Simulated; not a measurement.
**Charge state 0 of Si_Zr in ZrO2 (P2_1/c)**

Wanted: the geometry of Si_Zr at charge 0 in ZrO2 (P2_1/c), and the states that it brings. We take a cell of 96 host atoms with 1 Zr taken out and 1 Si put in.

Main program and level: unnamed code; plane-wave PAW DFT, r2SCAN; relaxation and single points of a defect supercell.

## 1. The structure

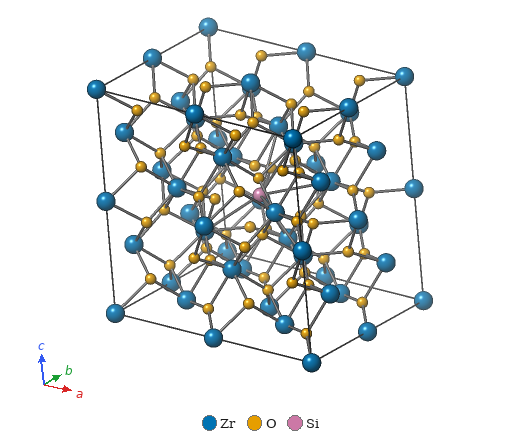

Start, viewed from a free direction; zirconium blue, oxygen orange, silicon pink. Bonds to atoms that aren't drawn are left out. Some periodic images of atoms are drawn too.

The cell holds 96 atoms: 31 Zr, 64 O and 1 Si. Its edges and angles: a = 10.304 Å, b = 10.454 Å, c = 10.658 Å, α = 90.0°, β = 99.4°, γ = 90.0°. It derives from ZrO2 (space group P2_1/c). Nearest the centre at fractional (0.638, 0.521, 0.605): Si88 at 0.00 Å, O90 at 2.05 Å, O24 at 2.07 Å, O68 at 2.15 Å, O77 at 2.16 Å, O91 at 2.17 Å, O93 at 2.26 Å, O58 at 2.27 Å.

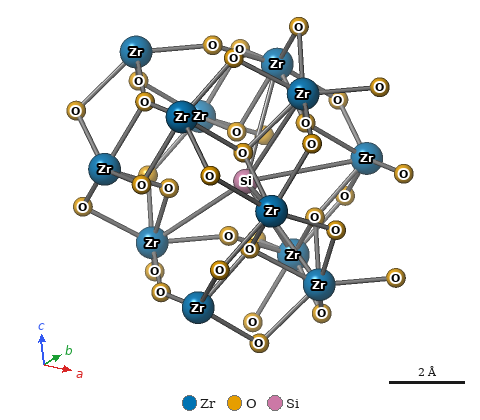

The atoms within 5 Å of the centre.

The host's dielectric constants go in as inputs: principal values (4.99, 5.46, 5.48) for the electrons alone, principal values (17.55, 22.75, 24.92) with the ions, computed on the host (DFPT, PBEsol, on the r2SCAN cell), and a cell off the functional's own equilibrium shifts the ionic part.

The cell's shortest repeat is 10.3 Å.

## 2. Relaxation, r2SCAN

Each atom starts 0.05 Å or so off its site in a random direction. Forces are taken at one point at (¼, ¼, ¼).

File q0.relax/input.yaml:

```yaml
crystal:
  lattice:
    - [10.30448712, 0.0, 0.00352834]
    - [0.0, 10.45403705, 0.0]
    - [-1.74354127, 0.0, 10.51483505]
  atoms:
    - { symbol: Zr, position: [0.36192815, 0.47894413, 0.39512011] }
    - { symbol: Zr, position: [0.36192815, 0.27105587, 0.14512011] }
[... 7 atom lines left out ...]
    - { symbol: O, position: [0.22480158, 0.37131398, 0.48895345] }
    - { symbol: O, position: [0.4653976, 0.33315554, 0.32798761] }
[... 1 atom line left out ...]
    - { symbol: Zr, position: [0.36192815, 0.47894413, 0.89512011] }
    - { symbol: Zr, position: [0.36192815, 0.27105587, 0.64512011] }
[... 8 atom lines left out ...]
    - { symbol: O, position: [0.4653976, 0.33315554, 0.82798761] }
    - { symbol: O, position: [0.4653976, 0.41684446, 0.57798761] }
[... 4 atom lines left out ...]
    - { symbol: O, position: [0.0346024, 0.58315554, 0.42201239] }
[... 3 atom lines left out ...]
    - { symbol: O, position: [0.27519842, 0.62131398, 0.26104655] }
[... 1 atom line left out ...]
    - { symbol: O, position: [0.4653976, 0.83315554, 0.32798761] }
[... 2 atom lines left out ...]
    - { symbol: Zr, position: [0.36192815, 0.77105587, 0.64512011] }
[... 2 atom lines left out ...]
    - { symbol: O, position: [0.0346024, 0.58315554, 0.92201239] }
    - { symbol: O, position: [0.0346024, 0.66684446, 0.67201239] }
    - { symbol: O, position: [0.27519842, 0.62868602, 0.51104655] }
[... 1 atom line left out ...]
    - { symbol: O, position: [0.27519842, 0.62131398, 0.76104655] }
[... 1 atom line left out ...]
    - { symbol: O, position: [0.4653976, 0.83315554, 0.82798761] }
    - { symbol: O, position: [0.4653976, 0.91684446, 0.57798761] }
    - { symbol: Zr, position: [0.86192815, 0.47894413, 0.39512011] }
[... 1 atom line left out ...]
    - { symbol: Zr, position: [0.63807185, 0.22894413, 0.35487989] }
[... 4 atom lines left out ...]
    - { symbol: O, position: [0.72480158, 0.37868602, 0.23895345] }
[... 1 atom line left out ...]
    - { symbol: O, position: [0.72480158, 0.37131398, 0.48895345] }
[... 2 atom lines left out ...]
    - { symbol: Zr, position: [0.86192815, 0.47894413, 0.89512011] }
    - { symbol: Zr, position: [0.86192815, 0.27105587, 0.64512011] }
    - { symbol: Zr, position: [0.63807185, 0.22894413, 0.85487989] }
[... 2 atom lines left out ...]
    - { symbol: O, position: [0.5346024, 0.16684446, 0.67201239] }
    - { symbol: O, position: [0.77519842, 0.12868602, 0.51104655] }
    - { symbol: O, position: [0.72480158, 0.37868602, 0.73895345] }
    - { symbol: O, position: [0.77519842, 0.12131398, 0.76104655] }
    - { symbol: O, position: [0.72480158, 0.37131398, 0.98895345] }
    - { symbol: O, position: [0.9653976, 0.33315554, 0.82798761] }
    - { symbol: O, position: [0.9653976, 0.41684446, 0.57798761] }
[... 2 atom lines left out ...]
    - { symbol: Zr, position: [0.63807185, 0.72894413, 0.35487989] }
[... 1 atom line left out ...]
    - { symbol: O, position: [0.5346024, 0.58315554, 0.42201239] }
    - { symbol: O, position: [0.5346024, 0.66684446, 0.17201239] }
    - { symbol: O, position: [0.77519842, 0.62868602, 0.01104655] }
[... 1 atom line left out ...]
    - { symbol: O, position: [0.77519842, 0.62131398, 0.26104655] }
    - { symbol: O, position: [0.72480158, 0.87131398, 0.48895345] }
[... 3 atom lines left out ...]
    - { symbol: Zr, position: [0.86192815, 0.77105587, 0.64512011] }
    - { symbol: Zr, position: [0.63807185, 0.72894413, 0.85487989] }
    - { symbol: Si, position: [0.63807185, 0.52105587, 0.60487989] }
    - { symbol: O, position: [0.5346024, 0.58315554, 0.92201239] }
    - { symbol: O, position: [0.5346024, 0.66684446, 0.67201239] }
    - { symbol: O, position: [0.77519842, 0.62868602, 0.51104655] }
    - { symbol: O, position: [0.72480158, 0.87868602, 0.73895345] }
    - { symbol: O, position: [0.77519842, 0.62131398, 0.76104655] }
[... 2 atom lines left out ...]
    - { symbol: O, position: [0.9653976, 0.91684446, 0.57798761] }
  host:
    repeats: [2, 2, 2]
    atoms:
      - { symbol: Zr, position: [0.7238563, 0.95788826, 0.79024022] }
      - { symbol: Zr, position: [0.7238563, 0.54211174, 0.29024022] }
      # ... 10 more atoms of the perfect host
basis:
  ecutwfc: 500
  xc_grid: 2
hamiltonian:
  xc: r2scan
  pseudopotentials: { kind: paw, paw: { folder: soft_1 } }
kpoints:
  mp_grid: { grid: [1, 1, 1], shift: [0.25, 0.25, 0.25] }
scf:
  occupations: { method: fixed }
  max_iter: 100
output:
  forces: true
  charged_corrections:
    epsilon: [[5.41, 0.0, 0.17], [0.0, 5.46, 0.0], [0.17, 0.0, 5.06]]
    static_epsilon: [[24.57, 0.0, 1.56], [0.0, 22.75, 0.0], [1.56, 0.0, 17.9]]
    defect_position: [0.638072, 0.521056, 0.60488]
relax:
  f_tol: 0.02
  max_steps: 80
  random_displacement: { amplitude: 0.05, seed: 937 }
checkpoint:
  write: "../q0.relax.run"
  compress: false
  write_wavefunctions: true
  write_every: 100000
```

Launch:

```
dft run input.yaml --threads 8 --pin off --max-ram 15073MiB --backend cpu --events-out ev --progress --plain --runs-dir out
```

Numbers of over 12 decimals in the logs are rounded to 6 here.

The log of the run:

```text
[... repeated set-up lines and file paths are left out, and long positions are rounded to six places ...]
Engine: dft, aarch64-unknown-linux-gnu
Pseudopotentials: kind: paw
Pseudopotential: Zr, paw, valence charge 12, recommended cutoff 500 eV (meta_gga), soft_1/Zr.paw
Pseudopotential: O, paw, valence charge 6, recommended cutoff 500 eV (meta_gga), soft_1/O.paw
Pseudopotential: Si, paw, valence charge 4, recommended cutoff 500 eV (meta_gga), soft_1/Si.paw
Functional definition: r2SCAN
  parameter k0 = 0.174
  parameter k1 = 0.065
  parameter a1 = 4.9479
  exchange = r2scan_x(k0 = k0, k1 = k1, a1 = a1)
  correlation = r2scan_c
Crystal: 96 atoms, lattice volume = 1132.759 Å³
Basis set: ecut = 500 eV, 28759 PW (Γ), exchange–correlation on 160×160×160 points (8 copies of the dense FFT grid, shifted against one another)
Bands: 476, of which v1, the nominal top of the filled ones, is band 380 counted from 1 (379 counted from 0)
Symmetry: 1 space group operations
k-points: 1
Non-local potential: Zr, projectors of the file, l = 0: 3, l = 1: 2, l = 2: 2, l = 3: 1
Non-local potential: O, projectors of the file, l = 0: 2, l = 1: 2, l = 2: 1
Non-local potential: Si, projectors of the file, l = 0: 2, l = 1: 2, l = 2: 1
PAW form: soft (Blöchl's): semilocal exchange-correlation on the pseudo side does not see the compensation charge
PAW frozen core: Zr, regenerated for the run's functional (the file was generated under x = pbe(κ = 0.804, μ = 0.219515), c = pbe(β = 0.066725))
PAW frozen core: O, regenerated for the run's functional (the file was generated under x = pbe(κ = 0.804, μ = 0.219515), c = pbe(β = 0.066725))
PAW frozen core: Si, regenerated for the run's functional (the file was generated under x = pbe(κ = 0.804, μ = 0.219515), c = pbe(β = 0.066725))
PAW one-centre angular grid: Zr, 590 points (default); XC on 160 Gauss nodes
PAW one-centre angular grid: O, 302 points (default); XC on 160 Gauss nodes
PAW one-centre angular grid: Si, 302 points (default); XC on 160 Gauss nodes
Initial density: superposition of atomic densities (chi_scale 0.1, normalization cell, long waves kept (reshape's long-wave potential 0.32 eV rms))
Initial wavefunctions: pseudopotential atomic-orbital guess
Functional: x = r2scan, c = r2scan; τ floored in thin density (d = 2e-4 eV/Å³)
SCF iter   1: F=—  HF=-167260.253492 eV  |F-HF|=—  |Δ(HF+E_count)|=         —  Δρ=6.51e-2  dr2=6.24e1  dr2_τ=8.63e0  ethr=3.10e-3  ⟨swp⟩=4.0  Hψ=1292  notcnv=0  defer=92
preconditioner: auto → Resta (q_TF=auto, 2.553 Å⁻¹)  ε∞=3.7  [insulator: Δε(μ)=3.168 eV  Ē_g=17.712 eV  n_scr=316 (ndim 8)  ℏωp=29.1 eV  f_vac=0.000  ε∞_Penn≈3.7]
SCF iter   2: F=—  HF=-167257.210074 eV  |F-HF|=—  |Δ(HF+E_count)|=    3.04e0  Δρ=3.67e-2  dr2=1.29e1  dr2_τ=1.39e0  ethr=3.10e-3  ⟨swp⟩=5.0  Hψ=777  notcnv=0  defer=92
SCF iter   3: F=—  HF=-167259.069459 eV  |F-HF|=—  |Δ(HF+E_count)|=    1.86e0  Δρ=1.42e-2  dr2=2.61e0  dr2_τ=2.47e-1  ethr=1.70e-3  ⟨swp⟩=4.0  Hψ=707  notcnv=0  defer=94
SCF iter   4: F=—  HF=-167259.044891 eV  |F-HF|=—  |Δ(HF+E_count)|=   2.46e-2  Δρ=3.78e-3  dr2=1.74e-1  dr2_τ=1.47e-2  ethr=3.43e-4  ⟨swp⟩=3.0  Hψ=734  notcnv=0  defer=94
SCF iter   5: F=—  HF=-167259.070563 eV  |F-HF|=—  |Δ(HF+E_count)|=   2.57e-2  Δρ=1.85e-3  dr2=3.25e-2  dr2_τ=3.82e-3  ethr=2.29e-5  ⟨swp⟩=4.0  Hψ=646  notcnv=0  defer=94
SCF iter   6: F=—  HF=-167259.067461 eV  |F-HF|=—  |Δ(HF+E_count)|=   3.10e-3  Δρ=6.20e-4  dr2=3.64e-3  dr2_τ=4.33e-4  ethr=4.28e-6  ⟨swp⟩=3.0  Hψ=766  notcnv=0  defer=94
SCF iter   7: F=—  HF=-167259.065989 eV  |F-HF|=—  |Δ(HF+E_count)|=   1.47e-3  Δρ=2.11e-4  dr2=4.44e-4  dr2_τ=5.52e-5  ethr=4.79e-7  ⟨swp⟩=2.0  Hψ=641  notcnv=0  defer=94
SCF iter   8: F=—  HF=-167259.066022 eV  |F-HF|=—  |Δ(HF+E_count)|=   3.27e-5  Δρ=8.59e-5  dr2=7.66e-5  dr2_τ=8.58e-6  ethr=5.85e-8  ⟨swp⟩=2.0  Hψ=640  notcnv=0  defer=94
SCF iter   9: F=-167259.066020 eV  HF=-167259.066019 eV  |F-HF|=1.13e-6  |Δ(HF+E_count)|=   2.59e-6  Δρ=2.21e-5  dr2=4.07e-6  dr2_τ=6.18e-7  ethr=1.32e-9  ⟨swp⟩=3.0  Hψ=1582  notcnv=0
SCF 1 converged in 9 iterations: F = -167259.066020 eV  dr2 = 4.07e-6
  greatest PAW one-centre occupation: 1.005 electrons in one spin orbital (limit 2), on the Zr atom at site 63 (counted from 0), in its partial waves of l = 0
relax step   1: F+E_penalty+E_count = -167259.06602031 eV  Δ(F+E_penalty+E_count) = +0.000e0 eV  max|allowed force component| = 2.633e0 eV/Å  Δτ_max = 0.0000 Å  (9 SCF iters, dr2 threshold 1.00e-5 eV, accepted)
[... the SCF cycles and remarks between the steps are left out from here to the last step ...]
relax step   2: F+E_penalty+E_count = -167261.38760375 eV  Δ(F+E_penalty+E_count) = -2.322e0 eV  max|allowed force component| = 1.505e0 eV/Å  Δτ_max = 0.1960 Å  (6 SCF iters, dr2 threshold 1.00e-4 eV, accepted)
relax step   3: F+E_penalty+E_count = -167262.28836325 eV  Δ(F+E_penalty+E_count) = -9.008e-1 eV  max|allowed force component| = 1.032e0 eV/Å  Δτ_max = 0.0921 Å  (6 SCF iters, dr2 threshold 1.00e-4 eV, accepted)
relax step   4: F+E_penalty+E_count = -167262.98586998 eV  Δ(F+E_penalty+E_count) = -6.975e-1 eV  max|allowed force component| = 1.081e0 eV/Å  Δτ_max = 0.2000 Å  (6 SCF iters, dr2 threshold 1.00e-4 eV, accepted)
relax step   5: F+E_penalty+E_count = -167263.38878072 eV  Δ(F+E_penalty+E_count) = -4.029e-1 eV  max|allowed force component| = 4.262e-1 eV/Å  Δτ_max = 0.1904 Å  (6 SCF iters, dr2 threshold 1.00e-4 eV, accepted)
relax step   6: F+E_penalty+E_count = -167263.64031512 eV  Δ(F+E_penalty+E_count) = -2.515e-1 eV  max|allowed force component| = 2.149e-1 eV/Å  Δτ_max = 0.2000 Å  (7 SCF iters, dr2 threshold 2.83e-5 eV, accepted)
relax step   7: F+E_penalty+E_count = -167263.68617810 eV  Δ(F+E_penalty+E_count) = -4.586e-2 eV  max|allowed force component| = 1.470e-1 eV/Å  Δτ_max = 0.1144 Å  (7 SCF iters, dr2 threshold 7.18e-6 eV, accepted)
relax step   8: F+E_penalty+E_count = -167263.69174214 eV  Δ(F+E_penalty+E_count) = -5.564e-3 eV  max|allowed force component| = 6.690e-2 eV/Å  Δτ_max = 0.0286 Å  (6 SCF iters, dr2 threshold 5.50e-6 eV, accepted)
relax step   9: F+E_penalty+E_count = -167263.69309639 eV  Δ(F+E_penalty+E_count) = -1.354e-3 eV  max|allowed force component| = 6.765e-3 eV/Å  Δτ_max = 0.0061 Å  (5 SCF iters, dr2 threshold 9.26e-7 eV, accepted)
iter 1 solved again at ethr=5.46e-11 eV; its pass at ethr=3.10e-3 eV (dr2=4.15e-7 eV) is discarded
SCF iter   1: F=—  HF=-167263.693096 eV  |F-HF|=—  |Δ(HF+E_count)|=         —  Δρ=7.71e-6  dr2=4.15e-7  dr2_τ=4.66e-8  ethr=5.46e-11  ⟨swp⟩=1.0  Hψ=1153  notcnv=0  defer=88
SCF iter   2: F=—  HF=-167263.693096 eV  |F-HF|=—  |Δ(HF+E_count)|=   1.52e-7  Δρ=4.40e-6  dr2=1.49e-7  dr2_τ=1.44e-8  ethr=5.46e-11  ⟨swp⟩=2.0  Hψ=644  notcnv=0  defer=88
SCF iter   3: F=-167263.693096 eV  HF=-167263.693096 eV  |F-HF|=2.35e-8  |Δ(HF+E_count)|=   1.23e-7  Δρ=2.28e-6  dr2=4.97e-8  dr2_τ=6.60e-9  ethr=1.32e-11  ⟨swp⟩=4.0  Hψ=1432  notcnv=0
SCF 10 converged in 3 iterations: F = -167263.693096 eV  dr2 = 4.97e-8
relax step  10: F+E_penalty+E_count = -167263.69309645 eV  Δ(F+E_penalty+E_count) = -6.374e-8 eV  max|allowed force component| = 6.770e-3 eV/Å  Δτ_max = 0.0000 Å  (3 SCF iters, accepted)
NSCF: frozen V_eff on 1 k-points
the band table was solved once a step of the walk had ended and its energy, with any forces and stress, was formed, with the checks that follow a solve (1965 applications of the Hamiltonian). They found nothing against the state; [...]
iter 1 solved again at ethr=6.55e-12 eV; its pass at ethr=3.10e-3 eV (dr2=4.98e-8 eV) is discarded
SCF iter   1: F=—  HF=-167263.693096 eV  |F-HF|=—  |Δ(HF+E_count)|=         —  Δρ=2.28e-6  dr2=4.98e-8  dr2_τ=6.60e-9  ethr=6.55e-12  ⟨swp⟩=1.0  Hψ=1323  notcnv=0
SCF iter   2: F=-167263.693096 eV  HF=-167263.693096 eV  |F-HF|=2.56e-9  |Δ(HF+E_count)|=   2.56e-9  Δρ=7.88e-7  dr2=7.05e-9  dr2_τ=1.40e-9  ethr=6.55e-12  ⟨swp⟩=4.0  Hψ=1224  notcnv=0
SCF 11 converged in 2 iterations: F = -167263.693096 eV  dr2 = 7.05e-9
NSCF: frozen V_eff on 1 k-points
the band table was solved once a step of the walk had ended and its energy, with any forces and stress, was formed, with the checks that follow a solve (1330 applications of the Hamiltonian). They found nothing against the state; [...]
SCF converged after 2 iterations
Free energy (F): -167263.693096 eV
Harris-Foulkes:  -167263.693096 eV  (|F-HF|=2.56e-9)
Internal energy: -167263.693096 eV  (E = F + TS)
E sigma→0 (E₀):  -167263.693096 eV
Fermi energy:    9.831554 eV
--- Per-component energies (eV) ---
  E_band       = -3632.943062
  E_kinetic    = 20763.533839
  E_local      = -39786.893364  (includes V_loc(G=0)·N_el)
  E_nonlocal   = 5543.766055
  E_hartree    = 13915.511826
  E_xc         = -9287.433602
  E_vxc        = -12960.396301  (∫ρ·V_xc dr)
  E_paw        = -103457.060593  (= ΣΔE_a)
  E_vpaw       = -5816.287206  (= ΣTr[D̂ρ^β])
  E_aug_tail   = 0.017135  (compensation charges beyond the density's cutoff)
  E_vtau       = 792.292831  (kinetic-family band-sum trace: ∫τ·v_τ [+ j·A + Jᵃ·Aᵃ] dr)
  E_ewald      = -54947.906730
  E_core_change = -7.227662  (= ΣΔE_core)
  E_smearing   = -0.000000  (= −TS)
  E_closure    = -0.000000  (closes the sum)
  Σ components = -167263.693096   (vs F -167263.693096, Δ=0.00e0)
--- Forces (eV/Å), atoms counted from 1 ---
  atom   1  Zr    -0.00532512     0.00285506    -0.00487277
  atom   2  Zr    -0.00088651     0.00081729    -0.00014351
  [... 21 atoms left out ...]
  atom  24  O      0.00437657     0.00488206     0.00108818
  [... 33 atoms left out ...]
  atom  58  O      0.00037372     0.00088435     0.00276222
  [... 9 atoms left out ...]
  atom  68  O     -0.00037753     0.00181802    -0.00353705
  [... 8 atoms left out ...]
  atom  77  O     -0.00049862    -0.00391262     0.00259808
  [... 9 atoms left out ...]
  atom  87  Zr    -0.00390861     0.00191145     0.00332216
  atom  88  Si    -0.00185510     0.00169318    -0.00022472
  [... 1 atom left out ...]
  atom  90  O      0.00405439    -0.00673922    -0.00029273
  atom  91  O     -0.00326141    -0.00279834    -0.00010930
  [... 1 atom left out ...]
  atom  93  O      0.00274953    -0.00151930     0.00006235
  [... 3 atoms left out ...]
  max |Σ_I F_I| component: 2.79e-3 eV/Å
--- Band table (eV) ---
  k-point 0: bands = ["-39.3745", "-39.2925", "-39.2793", "-39.2524", [... 468 left out ...] "17.3290", "17.3503", "17.3969", "17.4440"]
--- Relaxed structure (10 steps of the walk, 10 accepted, 0 SCFs on fresh bases) ---
  F+E_penalty+E_count = -167263.69309645 eV   max|allowed force component| = 6.770e-3 eV/Å
  atoms:
    - { symbol: Zr, position: [0.362129, 0.475413, 0.392963] }
    - { symbol: Zr, position: [0.360572, 0.268379, 0.142145] }
    [... 21 atoms left out ...]
    - { symbol: O, position: [0.478902, 0.419245, 0.577782] }
    [... 33 atoms left out ...]
    - { symbol: O, position: [0.730483, 0.359787, 0.476264] }
    [... 9 atoms left out ...]
    - { symbol: O, position: [0.714988, 0.425153, 0.707458] }
    [... 8 atoms left out ...]
    - { symbol: O, position: [0.536316, 0.576920, 0.438387] }
    [... 9 atoms left out ...]
    - { symbol: Zr, position: [0.640643, 0.726567, 0.860218] }
    - { symbol: Si, position: [0.613407, 0.525909, 0.594851] }
    [... 1 atom left out ...]
    - { symbol: O, position: [0.549835, 0.647228, 0.673725] }
    - { symbol: O, position: [0.752577, 0.611302, 0.538391] }
    [... 1 atom left out ...]
    - { symbol: O, position: [0.798023, 0.651784, 0.791982] }
    [... 3 atoms left out ...]
```

Wall time 3.4 min (8 threads of Arm Neoverse V2, shared host); peak memory 4.1 GiB.

Relaxation path:

```csv
step,energy less that of the first step (eV),largest force component (eV/Å)
1,0.0000,2.6328
2,-2.3216,1.5055
3,-3.2223,1.0322
4,-3.9199,1.0808
5,-4.3228,0.4262
6,-4.5743,0.2149
7,-4.6202,0.1470
8,-4.6257,0.0669
9,-4.6271,0.0068
10,-4.6271,0.0068
```

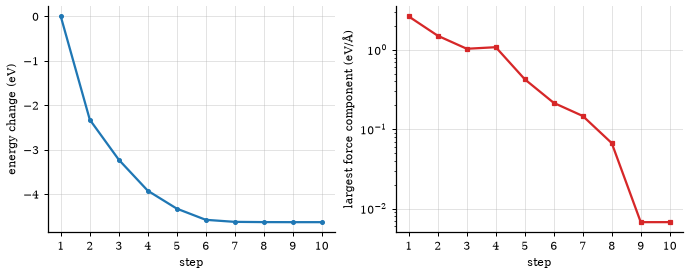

Energy and largest force along the relaxation.

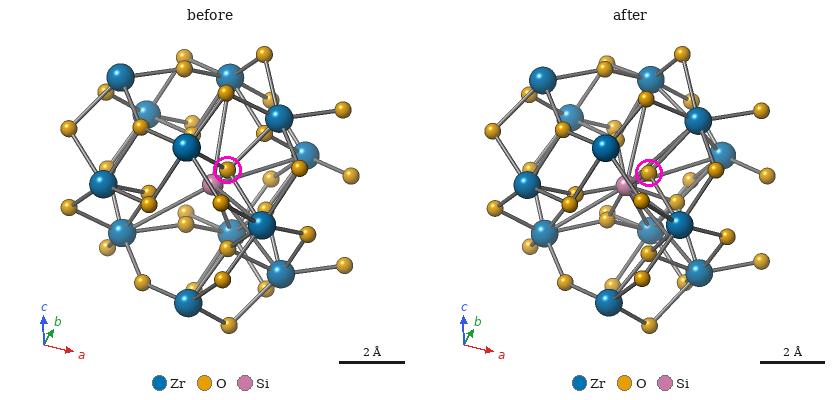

Before and after: the atoms that start within 5 Å of the centre. O68, which moves most, is ringed if it is among them.

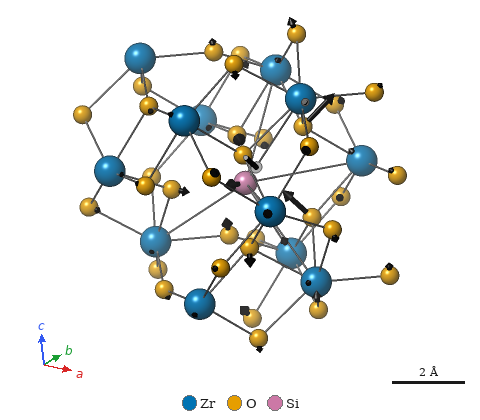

Displacements in the relaxation from the typed sites near the centre, exaggerated, the mean shift taken out; the longest in the cell stands for 0.59 Å.

The atoms that moved most (Å, from the sites as typed, ahead of the random displacement, the mean shift of all atoms taken out):

```csv
atom,dx,dy,dz,length
O68,-0.045,0.489,-0.329,0.591
O93,0.183,0.322,0.327,0.494
O91,-0.279,-0.178,0.289,0.440
Si88,-0.235,0.054,-0.104,0.263
O90,0.155,-0.202,0.020,0.255
O58,0.082,-0.117,-0.132,0.194
O77,-0.009,-0.062,0.174,0.185
O78,-0.062,-0.114,0.127,0.181
```

The largest force component ends at 0.0068 eV/Å, within the tolerance of 0.02 eV/Å. The energy fell by 4.63 eV, counted from the randomly displaced start.

Neighbours of Si88 at the end:

```csv
atom,distance (Å)
O90,1.710
O24,1.765
O68,1.799
O77,1.807
O91,1.870
O58,2.563
O93,2.909
Zr1,3.130
```

(Part 1 of 2 ends here.)

[Logs are printed without paths, hosts, clocks, repeated set-up lines and the standing remarks that a program may print on its own settings, such as how far it seeks lower states.]

[Hosts, paths, dates, database ids (printed as entryN), source tags and the programs' standing remarks are cut or masked in the printed files.]

[A defect's name tells the site on which it was built; relaxed atoms can leave that site.]

[For some hosts the program warned that the k-mesh of the response run may be too coarse for force constants and the static dielectric constant; such warnings are not shown here.]
